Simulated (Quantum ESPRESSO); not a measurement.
# Si: crystal structure

Silicon (Si), cubic, space group Fd3̄m (No. 227); a = 5.419 Å. This is the relaxed structure, by PBE with D3(BJ) dispersion in Quantum ESPRESSO.

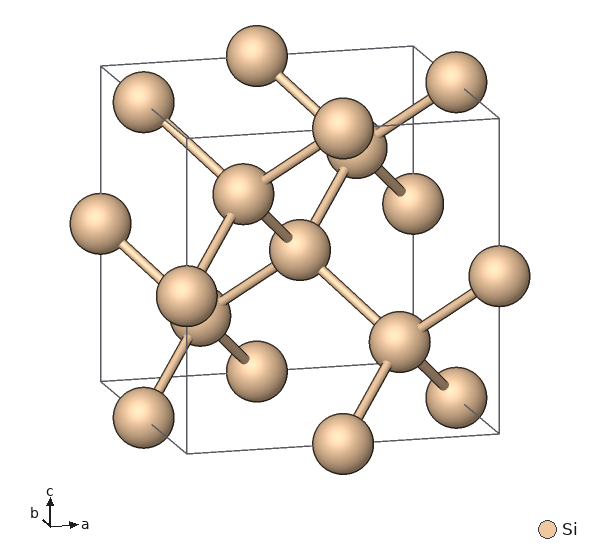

The picture shows more atoms than one cell owns: a corner is shared by eight cells, an edge by four and a face by two. That gives:

```
element       place  drawn  share of each  atoms
     Si  on an edge     12            1/4      3
     Si      inside      5              1      5
```

So the cell holds 8 Si.

Its volume is 159.10 Å³ and the atoms in it weigh 224.68 u, so the density is 224.68 × 1.6605 / 159.10 = 2.34 g/cm³.

Run time: 6.7 s on 4 MPI ranks of Arm Neoverse V2, shared host (Quantum ESPRESSO's pw.x, cell relaxation, PBE-D3(BJ), Si, 2 atoms, k-mesh 11×11×11, cutoff 544.2 eV).

[This study's Quantum ESPRESSO runs used version 7.5.]
